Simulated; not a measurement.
**Single-point calculation, with input and output: C4H11B**

C4H11B, computed with RKS revPBE0-d3bjatm/pcseg-2.

The geometry comes from this level: PBE0-D4/def2-TZVP. Figures and captions count atoms from 1; the log counts them from 0 in places.

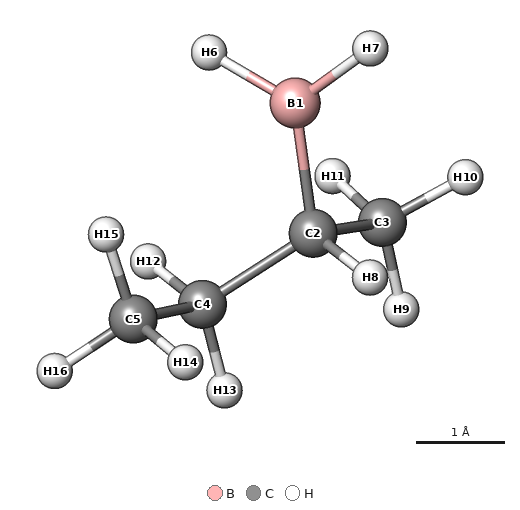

Fig. 1: The structure (ball-and-stick view, seen at a tilt; atoms are numbered from 1 in the order of the input). Bond lengths as drawn: B–C 1.55 Å, B–H 1.20 Å, C–C 1.52 to 1.55 Å and C–H 1.09 to 1.10 Å.

Input file
```yaml
crystal:
  periodic: [false, false, false]
  atoms:
    - {symbol: B, position_ang: [0.024451, -0.424047, -1.613549]}
    - {symbol: C, position_ang: [0.360999, 0.349910, -0.308789]}
    - {symbol: C, position_ang: [1.878951, 0.083596, -0.185867]}
    - {symbol: C, position_ang: [-0.379675, -0.105576, 0.941470]}
    - {symbol: C, position_ang: [-1.872508, 0.165737, 0.869595]}
    - {symbol: H, position_ang: [-0.336948, -1.568124, -1.560957]}
    - {symbol: H, position_ang: [0.222687, 0.064599, -2.689986]}
    - {symbol: H, position_ang: [0.233240, 1.431950, -0.436925]}
    - {symbol: H, position_ang: [2.265207, 0.571277, 0.713831]}
    - {symbol: H, position_ang: [2.440138, 0.468315, -1.040731]}
    - {symbol: H, position_ang: [2.094289, -0.985366, -0.091801]}
    - {symbol: H, position_ang: [-0.208479, -1.179211, 1.084201]}
    - {symbol: H, position_ang: [0.042207, 0.392076, 1.823556]}
    - {symbol: H, position_ang: [-2.072400, 1.232693, 0.734531]}
    - {symbol: H, position_ang: [-2.328622, -0.364383, 0.027559]}
    - {symbol: H, position_ang: [-2.386434, -0.156144, 1.778161]}
basis:
  gaussian: {orbitals: pcseg-2, fitting: {mean_field: cc-pVTZ-jkfit}}
hamiltonian: {xc: {name: revPBE0}, dispersion: d3bjatm}
accuracy: high
output: {forces: true}
```

Machine: 4 threads of AMD EPYC, 15 GiB of memory available, shared host.

Launch command:
```bash
dft run in.yaml --threads 4 --pin off --events-out ev --progress --plain --max-ram 10444MiB
```

Output
```
Functional definition: revPBE0
  name "revPBE0"
  cite "Zhang & Yang, Phys. Rev. Lett. 80, 890 (1998) doi:10.1103/PhysRevLett.80.890"
  cite "Adamo & Barone, J. Chem. Phys. 110, 6158 (1999) doi:10.1063/1.478522"
  cite "Perdew, Burke & Ernzerhof, Phys. Rev. Lett. 77, 3865 (1996) doi:10.1103/PhysRevLett.77.3865"
  parameter a = 0.25
  parameter kappa = 1.245
  parameter beta = 0.06672455060314922
  exchange = (1 - a)*pbe_x(kappa = kappa, mu = beta*pi^2/3) + a*exact_x
  correlation = pbe_c(beta = beta)
725 factors; integrals over basis functions are off by at most 7.9e-1 eV
mean field evaluation 1: about -4991.1736 eV, gradient 7.0e1 eV
mean field evaluation 2: about -4983.8907 eV, gradient 8.6e1 eV
mean field evaluation 4: about -5003.1241 eV, gradient 4.0e0 eV
mean field evaluation 8: about -5003.1657 eV, gradient 3.8e-2 eV
mean field evaluation 16: about -5003.1657 eV, gradient 7.1e-6 eV
mean field -5003.16572094 eV, -183.8629489770 hartree, gradient 6.6e-8 eV, S^2 0.000000; 0 other end points of the search recorded, 0 dependent functions left out
the calculation of the forces begins
reference -5003.16572610 eV, -183.8629491667 hartree; 20, 20 occupied and 284, 284 virtual orbitals, 725 factors
Total energy: -5003.86726648 eV, -183.8887303001 hartree
Atom 0 at     0.024451    -0.424047    -1.613549 Å, force    -0.040597    -0.060874    -0.090448 eV/Å
Atom 1 at     0.360999     0.349910    -0.308789 Å, force    -0.015202     0.117529    -0.032575 eV/Å
Atom 2 at     1.878951     0.083596    -0.185867 Å, force     0.139208    -0.015803     0.029378 eV/Å
Atom 3 at    -0.379675    -0.105576     0.941470 Å, force     0.073093    -0.073815     0.124663 eV/Å
Atom 4 at    -1.872508     0.165737     0.869595 Å, force    -0.141889     0.023671    -0.013887 eV/Å
Atom 5 at    -0.336948    -1.568124    -1.560957 Å, force     0.005928     0.015659     0.003465 eV/Å
Atom 6 at     0.222687     0.064599    -2.689986 Å, force    -0.002651     0.001420     0.007302 eV/Å
Atom 7 at     0.233240     1.431950    -0.436925 Å, force     0.001063    -0.036224     0.006145 eV/Å
Atom 8 at     2.265207     0.571277     0.713831 Å, force    -0.009799    -0.012357    -0.022091 eV/Å
Atom 9 at     2.440138     0.468315    -1.040731 Å, force    -0.016290    -0.008139     0.017924 eV/Å
Atom 10 at     2.094289    -0.985366    -0.091801 Å, force    -0.011287     0.028133    -0.001896 eV/Å
Atom 11 at    -0.208479    -1.179211     1.084201 Å, force    -0.005704     0.037963    -0.007430 eV/Å
Atom 12 at     0.042207     0.392076     1.823556 Å, force    -0.012012    -0.013238    -0.028026 eV/Å
Atom 13 at    -2.072400     1.232693     0.734531 Å, force     0.008487    -0.023936     0.001020 eV/Å
Atom 14 at    -2.328622    -0.364383     0.027559 Å, force     0.017076     0.015160     0.021028 eV/Å
Atom 15 at    -2.386434    -0.156144     1.778161 Å, force     0.010574     0.004852    -0.014571 eV/Å
Dipole moment:     0.067054     0.078612     0.131439 e Å
```

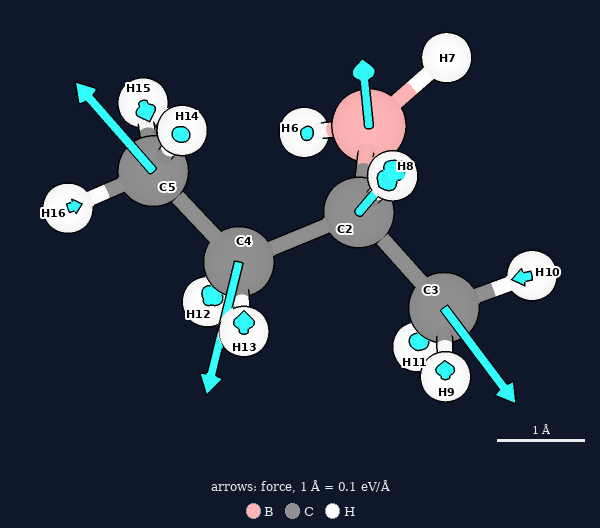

Fig. 2: Forces on the atoms as teal arrows (ball-and-stick view, seen at a tilt; atoms are numbered from 1 in the order of the input); the smallest are left out. The largest act on C4 (0.16 eV/Å); C3, C5 (0.14 eV/Å); C2 (0.12 eV/Å); B1 (0.12 eV/Å). The geometry is not a stationary point of this energy.

Key numbers

```csv
quantity,value
outcome,converged
total energy,−5003.8673 eV
mean-field energy,−5003.1657 eV
dispersion energy,−0.7015 eV
SCF solution under orbital rotations,stable
largest force (length of the vector),0.162 eV/Å
dipole moment,0.80 D
wall time,7 s (CPU time 22 s)
peak memory,0.63 GiB
```
